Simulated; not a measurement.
# VRu: structure types compared, part 2 of 3

Aim: relax 2 candidate structures of VRu by the same steps and rank them by energy.

DFT PBE, scalar-relativistic, plane waves, PAW.

**3. The relaxation (candidate A)**

The input, input.yaml:

```yaml
crystal:
  lattice:
    - [2.96, 0.0, 0.0]
    - [0.0, 2.96, 0.0]
    - [0.0, 0.0, 3.09]
  atoms:
    - { symbol: V, position: [0.5, 0.5, 0.5] }
    - { symbol: Ru, position: [0.0, 0.0, 0.0] }
basis:
  ecutwfc: 420
kpoints:
  mp_grid: { grid: [18, 18, 18] }
hamiltonian:
  xc: pbe
scf:
  occupations: { method: gaussian, width: 0.1 }
output:
  forces: true
  stress: true
  eigenvalues: true
relax:
  adjacent_minimum: "off"
  f_tol: 0.01
  max_steps: 80
  cell: { stress_tol: 0.05 }
```

Command:

```bash
$ dft run input.yaml --threads 1 --pin off --max-ram 2560MiB --backend cpu --events-out ev --progress --plain --runs-dir out
```

The log of the run:

```text
Warning: RAYON_NUM_THREADS=1 ignored (pool sized by the plan → 1); use --threads N
Engine: dft, x86_64-unknown-linux-gnu
Pseudopotentials: kind: paw
Pseudopotential: V, paw, valence charge 13, recommended cutoff 420 eV (normal), V.paw
Pseudopotential: Ru, paw, valence charge 16, recommended cutoff 420 eV (normal), Ru.paw
Functional definition: PBE
  parameter kappa = 0.804
  parameter beta = 0.06672455060314922
  exchange = pbe_x(kappa = kappa, mu = beta*pi^2/3)
  correlation = pbe_c(beta = beta)
Crystal: 2 atoms, lattice volume = 27.073 Å³
Basis set: ecut = 420 eV, 511 PW (Γ), exchange–correlation on 40×40×48 points (8 copies of the dense FFT grid, shifted against one another)
Bands: 19, of which v1, the nominal top of the filled ones, is band 15 counted from 1 (14 counted from 0)
Symmetry: 16 space group operations
Space group: P4/mmm (ITA 123), of the structure as read, at distance tolerance 3.0e-5 Å
k-points: 550 of 5832
Non-local potential: V, projectors of the file, l = 0: 3, l = 1: 2, l = 2: 3, l = 3: 1
Non-local potential: Ru, projectors of the file, l = 0: 3, l = 1: 2, l = 2: 2, l = 3: 1
PAW form: soft (Blöchl's): semilocal exchange-correlation on the pseudo side does not see the compensation charge
PAW one-centre angular grid: V, 590 points (default); XC on 64 Gauss nodes
PAW one-centre angular grid: Ru, 590 points (default); XC on 64 Gauss nodes
Initial density: superposition of atomic densities (neutral atoms: chi_scale 0, normalization atom), corrected by the library's trained network
Initial wavefunctions: pseudopotential atomic-orbital guess
Functional: x = pbe(κ = 0.804, μ = 0.2195149727645171), c = pbe(β = 0.06672455060314922)
SCF iter   1: F=—  HF=-8791.545707 eV  |F-HF|=—  |Δ(HF+E_count)|=         —  Δρ=6.01e-3  dr2=2.70e-3  ethr=1.77e-3  ⟨swp⟩=5.0  Hψ=41820  notcnv=0
preconditioner: auto → none  [metal: Δε(μ)=0.001 eV  Ē_g=4.500 eV  σ=0.100 eV  W_gap=0.01  n_scr=6 (ndim 8)  ℏωp=25.7 eV  f_vac=0.000  D(μ)=3.40/eV (n_scr^D=56)  sad-step TF]
SCF iter   2: F=—  HF=-8791.545822 eV  |F-HF|=—  |Δ(HF+E_count)|=   1.15e-4  Δρ=3.20e-3  dr2=8.30e-4  ethr=9.30e-6  ⟨swp⟩=2.1  Hψ=20721  notcnv=0
SCF iter   3: F=—  HF=-8791.545812 eV  |F-HF|=—  |Δ(HF+E_count)|=   9.75e-6  Δρ=2.86e-4  dr2=1.91e-5  ethr=2.86e-6  ⟨swp⟩=2.0  Hψ=15814  notcnv=0
SCF iter   4: F=—  HF=-8791.545886 eV  |F-HF|=—  |Δ(HF+E_count)|=   7.40e-5  Δρ=1.25e-4  dr2=3.00e-6  ethr=6.57e-8  ⟨swp⟩=2.4  Hψ=17600  notcnv=0
SCF iter   5: F=—  HF=-8791.545886 eV  |F-HF|=—  |Δ(HF+E_count)|=   5.19e-7  Δρ=3.19e-5  dr2=1.51e-7  ethr=1.04e-8  ⟨swp⟩=2.3  Hψ=15508  notcnv=0
SCF iter   6: F=-8791.545886 eV  HF=-8791.545886 eV  |F-HF|=2.11e-8  |Δ(HF+E_count)|=   1.09e-8  Δρ=9.88e-6  dr2=2.70e-8  ethr=3.45e-10  ⟨swp⟩=4.1  Hψ=35165  notcnv=0
the search or the solves at the SCF's close seem to have found levels that the self-consistency loop had missed (the run counts 2). By its estimate they hold under 1e-12 electrons; where the run keeps them, the occupations were computed again with them
SCF 1 converged in 6 iterations: F = -8791.545886 eV  dr2 = 2.70e-8
relax step   1: F+E_penalty+E_count = -8791.54588577 eV  Δ(F+E_penalty+E_count) = +0.000e0 eV  max|allowed force component| = 4.142e-30 eV/Å  Δτ_max = 0.0000 Å  P = +0.790 GPa  Ω = 27.073 Å³  (6 SCF iters, dr2 threshold 1.00e-7 eV, accepted)
Crystal: 2 atoms, lattice volume = 27.206 Å³
Basis set: ecut = 420 eV, 503 PW (Γ), exchange–correlation on 40×40×48 points (8 copies of the dense FFT grid, shifted against one another)
Initial density: handed on by an earlier stage of this run
Initial wavefunctions: those handed on with the density
iter 1 solved again at ethr=4.22e-6 eV; its pass at ethr=3.10e-3 eV (dr2=1.22e-3 eV) is discarded
SCF iter   1: F=—  HF=-8791.554022 eV  |F-HF|=—  |Δ(HF+E_count)|=         —  Δρ=4.21e-3  dr2=1.19e-3  ethr=4.22e-6  ⟨swp⟩=2.1  Hψ=61435  notcnv=0
preconditioner: auto → none  [metal: Δε(μ)=0.000 eV  Ē_g=4.475 eV  σ=0.100 eV  W_gap=0.00  n_scr=6 (ndim 8)  ℏωp=25.7 eV  f_vac=0.000  D(μ)=3.25/eV (n_scr^D=40)]
SCF iter   2: F=—  HF=-8791.554090 eV  |F-HF|=—  |Δ(HF+E_count)|=   6.79e-5  Δρ=2.08e-3  dr2=2.86e-4  ethr=4.11e-6  ⟨swp⟩=1.0  Hψ=10450  notcnv=0
SCF iter   3: F=—  HF=-8791.554138 eV  |F-HF|=—  |Δ(HF+E_count)|=   4.84e-5  Δρ=2.59e-4  dr2=1.15e-5  ethr=9.85e-7  ⟨swp⟩=1.1  Hψ=10535  notcnv=0
SCF iter   4: F=—  HF=-8791.554180 eV  |F-HF|=—  |Δ(HF+E_count)|=   4.25e-5  Δρ=2.68e-5  dr2=1.18e-7  ethr=3.96e-8  ⟨swp⟩=2.1  Hψ=16903  notcnv=0
iter 5 did not close the SCF: its close was put off for the readings that it lacked (scf_convergence_deferred on its scf_iter line)
SCF iter   5: F=-8791.554180 eV  HF=-8791.554180 eV  |F-HF|=1.37e-9  |Δ(HF+E_count)|=   2.79e-8  Δρ=8.39e-6  dr2=5.57e-9  ethr=4.07e-10  ⟨swp⟩=2.1  Hψ=18067  notcnv=0
SCF iter   6: F=-8791.554180 eV  HF=-8791.554180 eV  |F-HF|=2.20e-10  |Δ(HF+E_count)|=  1.84e-10  Δρ=2.37e-6  dr2=5.21e-10  ethr=1.92e-11  ⟨swp⟩=1.5  Hψ=32133  notcnv=0
the search or the solves at the SCF's close seem to have found levels that the self-consistency loop had missed (the run counts 2). By its estimate they hold under 1e-12 electrons; where the run keeps them, the occupations were computed again with them
SCF 2 converged in 6 iterations: F = -8791.554180 eV  dr2 = 5.21e-10
relax step   2: F+E_penalty+E_count = -8791.55418031 eV  Δ(F+E_penalty+E_count) = -8.295e-3 eV  max|allowed force component| = 3.155e-30 eV/Å  Δτ_max = 0.0000 Å  P = -0.691 GPa  Ω = 27.206 Å³  energy of the carried Pulay correction = -7.849e-5 eV  (6 SCF iters, dr2 threshold 2.00e-7 eV, accepted)
Crystal: 2 atoms, lattice volume = 27.091 Å³
Basis set: ecut = 420 eV, 505 PW (Γ), exchange–correlation on 40×40×48 points (8 copies of the dense FFT grid, shifted against one another)
iter 1 solved again at ethr=1.08e-5 eV; its pass at ethr=3.10e-3 eV (dr2=3.13e-3 eV) is discarded
SCF iter   1: F=—  HF=-8791.554558 eV  |F-HF|=—  |Δ(HF+E_count)|=         —  Δρ=5.69e-3  dr2=3.14e-3  ethr=1.08e-5  ⟨swp⟩=2.1  Hψ=61798  notcnv=0
preconditioner: auto → none  [metal: Δε(μ)=0.010 eV  Ē_g=4.497 eV  σ=0.100 eV  W_gap=0.06  n_scr=6 (ndim 8)  ℏωp=25.7 eV  f_vac=0.000  D(μ)=3.22/eV (n_scr^D=32)]
SCF iter   2: F=—  HF=-8791.554324 eV  |F-HF|=—  |Δ(HF+E_count)|=   2.34e-4  Δρ=2.53e-3  dr2=5.82e-4  ethr=1.08e-5  ⟨swp⟩=1.0  Hψ=10450  notcnv=0
SCF iter   3: F=—  HF=-8791.554345 eV  |F-HF|=—  |Δ(HF+E_count)|=   2.13e-5  Δρ=4.15e-4  dr2=3.09e-5  ethr=2.01e-6  ⟨swp⟩=1.1  Hψ=10521  notcnv=0
SCF iter   4: F=—  HF=-8791.554359 eV  |F-HF|=—  |Δ(HF+E_count)|=   1.38e-5  Δρ=9.87e-5  dr2=2.08e-6  ethr=1.07e-7  ⟨swp⟩=2.6  Hψ=18383  notcnv=0
iter 5 did not close the SCF: its close was put off for the readings that it lacked (scf_convergence_deferred on its scf_iter line)
SCF iter   5: F=-8791.554358 eV  HF=-8791.554358 eV  |F-HF|=1.43e-8  |Δ(HF+E_count)|=   6.04e-7  Δρ=1.79e-5  dr2=3.67e-8  ethr=7.18e-9  ⟨swp⟩=2.6  Hψ=17855  notcnv=0
SCF iter   6: F=-8791.554358 eV  HF=-8791.554358 eV  |F-HF|=4.84e-10  |Δ(HF+E_count)|=   2.61e-9  Δρ=2.88e-6  dr2=8.58e-10  ethr=1.26e-10  ⟨swp⟩=2.0  Hψ=33847  notcnv=0
SCF 3 converged in 6 iterations: F = -8791.554358 eV  dr2 = 8.58e-10
relax step   3: F+E_penalty+E_count = -8791.55435841 eV  Δ(F+E_penalty+E_count) = -1.781e-4 eV  max|allowed force component| = 1.440e-29 eV/Å  Δτ_max = 0.0000 Å  P = +0.351 GPa  Ω = 27.091 Å³  energy of the carried Pulay correction = -1.922e-5 eV  (6 SCF iters, dr2 threshold 2.00e-7 eV, accepted)
Crystal: 2 atoms, lattice volume = 27.124 Å³
Basis set: ecut = 420 eV, 515 PW (Γ), exchange–correlation on 40×40×48 points (8 copies of the dense FFT grid, shifted against one another)
iter 1 solved again at ethr=1.35e-6 eV; its pass at ethr=3.10e-3 eV (dr2=3.90e-4 eV) is discarded
SCF iter   1: F=—  HF=-8791.555980 eV  |F-HF|=—  |Δ(HF+E_count)|=         —  Δρ=2.41e-3  dr2=4.15e-4  ethr=1.35e-6  ⟨swp⟩=2.1  Hψ=60969  notcnv=0
preconditioner: auto → none  [metal: Δε(μ)=0.005 eV  Ē_g=4.498 eV  σ=0.100 eV  W_gap=0.03  n_scr=6 (ndim 8)  ℏωp=25.7 eV  f_vac=0.000  D(μ)=3.21/eV (n_scr^D=32)]
SCF iter   2: F=—  HF=-8791.555937 eV  |F-HF|=—  |Δ(HF+E_count)|=   4.26e-5  Δρ=1.06e-3  dr2=7.45e-5  ethr=1.35e-6  ⟨swp⟩=1.0  Hψ=10452  notcnv=0
SCF iter   3: F=—  HF=-8791.555973 eV  |F-HF|=—  |Δ(HF+E_count)|=   3.65e-5  Δρ=1.37e-4  dr2=1.74e-6  ethr=2.57e-7  ⟨swp⟩=1.0  Hψ=10452  notcnv=0
iter 4 did not close the SCF: its close was put off for the readings that it lacked (scf_convergence_deferred on its scf_iter line)
SCF iter   4: F=-8791.555973 eV  HF=-8791.555974 eV  |F-HF|=1.08e-7  |Δ(HF+E_count)|=   7.45e-8  Δρ=2.45e-5  dr2=1.33e-7  ethr=5.99e-9  ⟨swp⟩=2.3  Hψ=16160  notcnv=0
iter 5 did not close the SCF: its close was put off for the readings that it lacked (scf_convergence_deferred on its scf_iter line)
SCF iter   5: F=-8791.555974 eV  HF=-8791.555974 eV  |F-HF|=6.26e-10  |Δ(HF+E_count)|=   3.88e-8  Δρ=4.82e-6  dr2=2.30e-9  ethr=4.57e-10  ⟨swp⟩=2.4  Hψ=19159  notcnv=0
SCF iter   6: F=-8791.555974 eV  HF=-8791.555974 eV  |F-HF|=3.64e-12  |Δ(HF+E_count)|=  3.64e-12  Δρ=9.25e-7  dr2=5.43e-11  ethr=7.92e-12  ⟨swp⟩=1.4  Hψ=29950  notcnv=0
SCF 4 converged in 6 iterations: F = -8791.555974 eV  dr2 = 5.43e-11
relax step   4: F+E_penalty+E_count = -8791.55597351 eV  Δ(F+E_penalty+E_count) = -1.615e-3 eV  max|allowed force component| = 1.262e-29 eV/Å  Δτ_max = 0.0000 Å  P = +0.022 GPa  Ω = 27.124 Å³  energy of the carried Pulay correction = -3.562e-5 eV  (6 SCF iters, dr2 threshold 2.00e-7 eV, accepted)
Crystal: 2 atoms, lattice volume = 27.126 Å³
iter 1 solved again at ethr=3.17e-8 eV; its pass at ethr=3.10e-3 eV (dr2=9.19e-6 eV) is discarded
SCF iter   1: F=—  HF=-8791.555970 eV  |F-HF|=—  |Δ(HF+E_count)|=         —  Δρ=3.80e-4  dr2=9.30e-6  ethr=3.17e-8  ⟨swp⟩=3.3  Hψ=57402  notcnv=0
preconditioner: auto → none  [metal: Δε(μ)=0.016 eV  Ē_g=4.497 eV  σ=0.100 eV  W_gap=0.09  n_scr=6 (ndim 8)  ℏωp=25.7 eV  f_vac=0.000  D(μ)=3.21/eV (n_scr^D=32)]
SCF iter   2: F=—  HF=-8791.556006 eV  |F-HF|=—  |Δ(HF+E_count)|=   3.62e-5  Δρ=1.68e-4  dr2=1.72e-6  ethr=3.17e-8  ⟨swp⟩=1.0  Hψ=10450  notcnv=0
iter 3 did not close the SCF: its close was put off for the readings that it lacked (scf_convergence_deferred on its scf_iter line)
SCF iter   3: F=-8791.556006 eV  HF=-8791.556006 eV  |F-HF|=1.27e-9  |Δ(HF+E_count)|=   1.60e-7  Δρ=2.05e-5  dr2=2.80e-8  ethr=5.93e-9  ⟨swp⟩=1.0  Hψ=10450  notcnv=0
iter 4 did not close the SCF: its close was put off for the readings that it lacked (scf_convergence_deferred on its scf_iter line)
SCF iter   4: F=-8791.556006 eV  HF=-8791.556006 eV  |F-HF|=2.27e-10  |Δ(HF+E_count)|=   1.95e-9  Δρ=1.64e-6  dr2=3.92e-10  ethr=9.64e-11  ⟨swp⟩=2.4  Hψ=17012  notcnv=0
iter 5 did not close the SCF: its close was put off for the readings that it lacked (scf_convergence_deferred on its scf_iter line)
SCF iter   5: F=-8791.556006 eV  HF=-8791.556006 eV  |F-HF|=3.27e-11  |Δ(HF+E_count)|=  5.82e-11  Δρ=5.33e-7  dr2=4.35e-11  ethr=1.35e-12  ⟨swp⟩=2.6  Hψ=19500  notcnv=0
SCF iter   6: F=-8791.556006 eV  HF=-8791.556006 eV  |F-HF|=1.82e-12  |Δ(HF+E_count)|=  1.46e-11  Δρ=1.23e-7  dr2=8.18e-13  ethr=1.00e-12  ⟨swp⟩=1.0  Hψ=23100  notcnv=0
SCF 5 converged in 6 iterations: F = -8791.556006 eV  dr2 = 8.18e-13
relax step   5: F+E_penalty+E_count = -8791.55600604 eV  Δ(F+E_penalty+E_count) = -3.253e-5 eV  max|allowed force component| = 2.002e-28 eV/Å  Δτ_max = 0.0000 Å  P = +0.005 GPa  Ω = 27.126 Å³  energy of the carried Pulay correction = -3.633e-5 eV  (6 SCF iters, dr2 threshold 9.91e-8 eV, accepted)
Basis set: ecut = 420 eV, 515 PW (Γ), exchange–correlation on 48×48×48 points (8 copies of the dense FFT grid, shifted against one another)
Initial wavefunctions: pseudopotential atomic-orbital guess (no wavefunctions were taken with the density)
iter 1 solved again at ethr=4.68e-9 eV; its pass at ethr=3.10e-3 eV (dr2=1.36e-6 eV) is discarded
SCF iter   1: F=—  HF=-8791.556023 eV  |F-HF|=—  |Δ(HF+E_count)|=         —  Δρ=1.36e-4  dr2=3.26e-7  ethr=4.68e-9  ⟨swp⟩=3.0  Hψ=74331  notcnv=0
SCF iter   2: F=—  HF=-8791.556036 eV  |F-HF|=—  |Δ(HF+E_count)|=   1.33e-5  Δρ=6.47e-5  dr2=5.37e-8  ethr=1.12e-9  ⟨swp⟩=1.6  Hψ=15064  notcnv=0
SCF iter   3: F=—  HF=-8791.556038 eV  |F-HF|=—  |Δ(HF+E_count)|=   1.48e-6  Δρ=1.09e-5  dr2=1.74e-9  ethr=1.85e-10  ⟨swp⟩=2.5  Hψ=15568  notcnv=0
SCF iter   4: F=—  HF=-8791.556038 eV  |F-HF|=—  |Δ(HF+E_count)|=   4.36e-8  Δρ=8.92e-7  dr2=1.25e-10  ethr=5.99e-12  ⟨swp⟩=2.1  Hψ=16971  notcnv=0
iter 5 did not close the SCF: its close was put off for the readings that it lacked (scf_convergence_deferred on its scf_iter line)
SCF iter   5: F=-8791.556038 eV  HF=-8791.556038 eV  |F-HF|=3.64e-12  |Δ(HF+E_count)|=  3.64e-11  Δρ=2.22e-7  dr2=6.58e-12  ethr=1.00e-12  ⟨swp⟩=2.2  Hψ=15050  notcnv=0
SCF iter   6: F=-8791.556038 eV  HF=-8791.556038 eV  |F-HF|=0.00e0  |Δ(HF+E_count)|=    0.00e0  Δρ=4.80e-8  dr2=2.86e-13  ethr=1.00e-12  ⟨swp⟩=3.8  Hψ=40688  notcnv=0
SCF 6 converged in 6 iterations: F = -8791.556038 eV  dr2 = 2.86e-13
relax step   6: F+E_penalty+E_count = -8791.55603783 eV  Δ(F+E_penalty+E_count) = -3.179e-5 eV  max|allowed force component| = 2.171e-28 eV/Å  Δτ_max = 0.0000 Å  P = +0.010 GPa  Ω = 27.126 Å³  stress off target by 1.24e-2 GPa  SCF on the basis re-selected at this cell (its energy is not comparable with the rows above)  (6 SCF iters)
basis re-selected at this cell: Δ(F+E_penalty+E_count) = -3.179e-5 eV, ΔP = +0.005 GPa vs the last step (what re-selecting the basis moved, of the pressure what is left beyond the Pulay correction that the steps carried, after the strain that the cell walked since its last selection, with what the two solves' SCF thresholds leave and, on support functions, any second-order correction that the steps lacked; it is no measure of the basis error at this ecutwfc). The dense FFT grid was sized anew with the basis: this SCF ran on 24×24×24 points, the steps before it on 20×20×24, so part of this shift can come from that change (see relax.cell in the input reference). This SCF's stress stands 1.24e-2 GPa from its target on what of the cell is left free (relax.cell.stress_tol is 5.00e-2 GPa) and its largest allowed force component is 2.17e-28 eV/Å (relax.f_tol is 1.00e-2 eV/Å): within both
SCF converged after 6 iterations
Free energy (F): -8791.556038 eV
Harris-Foulkes:  -8791.556038 eV  (|F-HF|=0.00e0)
Internal energy: -8791.539975 eV  (E = F + TS)
E sigma→0 (E₀):  -8791.548006 eV
Entropy (-TS):   -0.016063 eV (-8.032 meV/atom)
Fermi energy:    20.666471 eV
--- Per-component energies (eV) ---
  E_band       = -210.967579
  E_kinetic    = 850.153019
  E_local      = -2175.746808  (includes V_loc(G=0)·N_el)
  E_nonlocal   = 296.097333
  E_hartree    = 820.746916
  E_xc         = -321.376413
  E_vxc        = -405.089996  (∫ρ·V_xc dr)
  E_paw        = -4572.548448  (= ΣΔE_a)
  E_vpaw       = -417.875050  (= ΣTr[D̂ρ^β])
  E_aug_tail   = 0.000086  (compensation charges beyond the density's cutoff)
  E_ewald      = -3688.865659
  E_smearing   = -0.016063  (= −TS)
  E_closure    = 0.000000  (closes the sum)
  Σ components = -8791.556038   (vs F -8791.556038, Δ=0.00e0)
--- Forces (eV/Å), atoms counted from 1 ---
  atom   1  V      0.00000000    -0.00000000     0.00000000
  atom   2  Ru    -0.00000000     0.00000000     0.00000000
  max |Σ_I F_I| component: 3.74e-28 eV/Å
--- Stress (GPa, compression-positive) ---
        0.008321      -0.000000       0.000000
       -0.000000       0.008321      -0.000000
        0.000000      -0.000000       0.012356
  P = ⅓ Tr σ = 0.0097 GPa (0.097 kbar)
--- Band table (eV; the first three rows and the last of 550) ---
  k-point 0: bands = ["-52.5975", "-44.1929", "-22.5292", "-22.5292", "-22.5291", "-17.9263", "-17.9263", "-17.9263", "12.6853", "15.0214", "15.0215", "18.5592", "18.5595", "18.5595", "21.2883", "21.2886", "22.8376", "22.8376", "22.8377"]
  k-point 1: bands = ["-52.5970", "-44.1926", "-22.5340", "-22.5281", "-22.5281", "-17.9322", "-17.9269", "-17.9269", "12.7515", "15.0533", "15.0701", "18.5506", "18.5506", "18.5826", "21.2324", "21.3090", "22.7280", "22.7280", "22.8033"]
  k-point 2: bands = ["-52.5956", "-44.1917", "-22.5483", "-22.5251", "-22.5251", "-17.9491", "-17.9285", "-17.9285", "12.9463", "15.1483", "15.2121", "18.5258", "18.5258", "18.6520", "21.0678", "21.3693", "22.4343", "22.4343", "22.7025"]
  k-point 549: bands = ["-52.5526", "-44.1518", "-22.6603", "-22.6603", "-22.6603", "-18.0893", "-18.0892", "-18.0892", "16.4453", "16.4453", "16.4454", "18.5031", "18.5031", "18.5032", "20.9263", "20.9266", "22.2248", "22.2249", "30.0503"]
--- Relaxed structure (5 steps of the walk, 5 accepted, 1 SCFs on fresh bases) ---
  F+E_penalty+E_count = -8791.55603783 eV   max|allowed force component| = 2.171e-28 eV/Å   (the final SCF, on the basis selected at the relaxed cell)
  cell:  # Å, volume = 27.1262 Å³
    - [3.0047021310645157, -8.543400056692784e-34, 0.0]
    - [-8.543400056692784e-34, 3.0047021310645157, 0.0]
    - [0.0, 0.0, 3.0045992659230385]
  atoms:
    - { symbol: V, position: [0.5, 0.5, 0.5000000000000001] }
    - { symbol: Ru, position: [-4.066575051493319e-36, -1.2868893973670072e-85, 0.0] }
```

Wall time 83 s (1 thread of Intel Xeon Platinum 8375C at 2.90GHz (Ice Lake), shared host); peak memory 0.61 GiB.

The steps of the relaxation:

| step | E - E(step 1) (eV/cell) | largest force component (eV/Å) | pressure (GPa) | volume (Å³) |
| --- | --- | --- | --- | --- |
| 1 | 0.0000 | 0.0000 | 0.79 | 27.07 |
| 2 | -0.0083 | 0.0000 | -0.69 | 27.21 |
| 3 | -0.0085 | 0.0000 | 0.35 | 27.09 |
| 4 | -0.0101 | 0.0000 | 0.02 | 27.12 |
| 5 | -0.0101 | 0.0000 | 0.00 | 27.13 |
| 6 | -0.0102 | 0.0000 | 0.01 | 27.13 |

Step 1 is the start. Step 6 repeats the geometry before it on a plane-wave basis chosen anew for that cell, so its energy need not be comparable with the rows above.

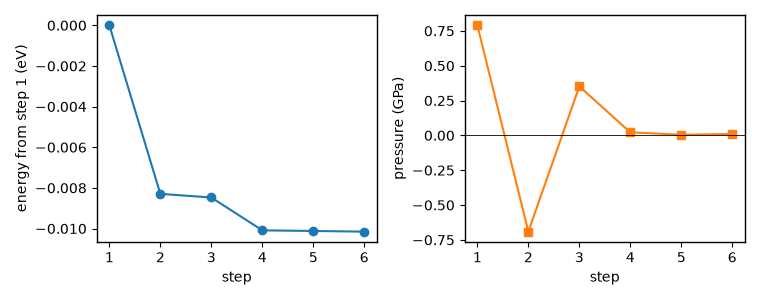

Energy and pressure along the relaxation.

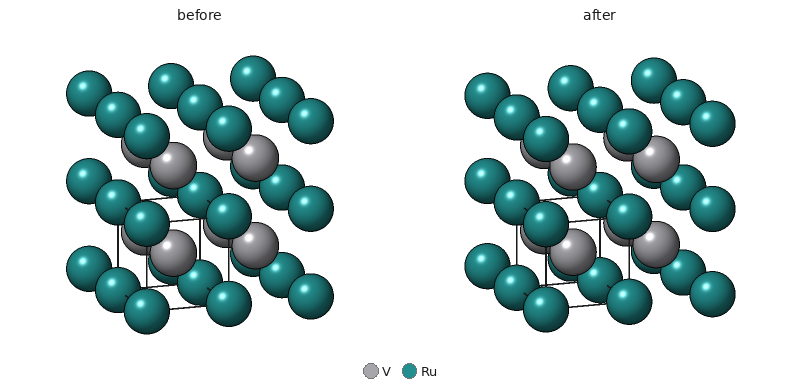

The structure before (left) and after (right) the relaxation, drawn at the same scale.

|  | before | after | change |
| --- | --- | --- | --- |
| a (Å) | 2.960 | 3.005 | +1.5 % |
| b (Å) | 2.960 | 3.005 | +1.5 % |
| c (Å) | 3.090 | 3.005 | -2.8 % |
| volume (Å³/atom) | 13.54 | 13.56 | +0.2 % |
| shortest distance (Å) | 2.602 | 2.602 | 0.0 % |
| space group (0.01 Å) | P4/mmm | Pm-3m | changed |

**4. Candidate B: structure reported for this formula (Pm-3m, No. 221)**

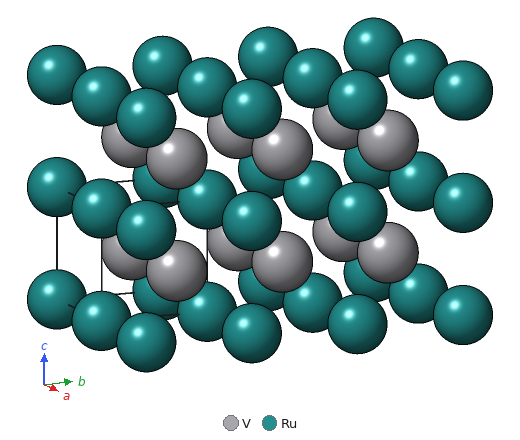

The start of candidate B, seen slightly off an axis (vanadium grey, ruthenium teal); 2×3×2 cells, with atoms on the faces drawn twice.

```cif
data_structure
_symmetry_space_group_name_H-M 'Pm-3m'
_symmetry_Int_Tables_number 221
_cell_length_a 3.0000
_cell_length_b 3.0000
_cell_length_c 3.0000
_cell_angle_alpha 90.000
_cell_angle_beta 90.000
_cell_angle_gamma 90.000
_cell_volume 27.00
loop_
_atom_site_label
_atom_site_type_symbol
_atom_site_symmetry_multiplicity
_atom_site_Wyckoff_symbol
_atom_site_fract_x
_atom_site_fract_y
_atom_site_fract_z
_atom_site_occupancy
V1 V 1 b 0.50000 0.50000 0.50000 1
Ru1 Ru 1 a 0.00000 0.00000 0.00000 1
```

**5. Quick check of gap, pressure and forces (candidate B)**

The input, input.yaml:

```yaml
crystal:
  lattice:
    - [3.0, 0.0, 0.0]
    - [0.0, 3.0, 0.0]
    - [0.0, 0.0, 3.0]
  atoms:
    - { symbol: V, position: [0.5, 0.5, 0.5], spin: 2.0 }
    - { symbol: Ru, position: [0.0, 0.0, 0.0] }
basis:
  ecutwfc: 420
kpoints:
  mp_grid: { grid: [6, 6, 6] }
hamiltonian:
  xc: pbe
scf:
  occupations: { method: gaussian, width: 0.1 }
  lower_state_search: "off"
output:
  forces: true
  stress: true
  eigenvalues: true
  populations: true
magnetization:
  spin_polarized: true
```

Command:

```bash
$ dft run input.yaml --threads 1 --pin off --max-ram 2560MiB --backend cpu --events-out ev --progress --plain --runs-dir out
```

The log of the run (excerpt; [...] marks lines left out):

```text
[...]
SCF converged after 21 iterations
Magnetization: 0.2866 μB (14.6433 up, 14.3567 down)
Absolute magnetization: 0.3372 μB (∫|ρ↑−ρ↓|, with the PAW one-centre terms)
Spin contamination: 0.0031 ħ² per cell (⟨S²⟩ above its minimum at these occupations)
Per-site moments (μB) at R_I (Å): [(0.2731054995972103, 1.0717064371832428), (-0.017031565338687514, 1.0717064371832428)]
Free energy (F): -8791.562320 eV
[...]
--- Stress (GPa, compression-positive) ---
        1.102317       0.000000       0.000000
       -0.000000       1.102317       0.000000
        0.000000      -0.000000       1.102317
  P = ⅓ Tr σ = 1.1023 GPa (11.023 kbar)
--- Band table (eV; the first three rows and the last of 40) ---
[... band rows left out ...]
[...]
--- Löwdin populations: 2 sites ---
  site symbol       q [e]    m [muB]
     0      V     12.6310     0.3169
     1     Ru     16.1211    -0.0298
  spilling = 0.008550 (of n_electrons = 29.000000)
```

Run time: 4.2 s. Hardware: 1 thread of Intel Xeon Platinum 8375C at 2.90GHz (Ice Lake), shared host; peak memory 0.34 GiB.

Per atom:

```csv
atom,moment in the atom's sphere (μB),Löwdin electrons
V1,0.27,12.63
Ru2,-0.02,16.12
```

The Löwdin counts miss 0.25 of the 29 electrons, which the atomic orbitals do not span, so they are no charges.

The probe gives pressure 1.1 GPa, largest force 0.00 eV/Å, gap on this mesh none (metal). The gap decides the next run's mesh: 18×18×18 points.

(Continued in part 3 of 3.)
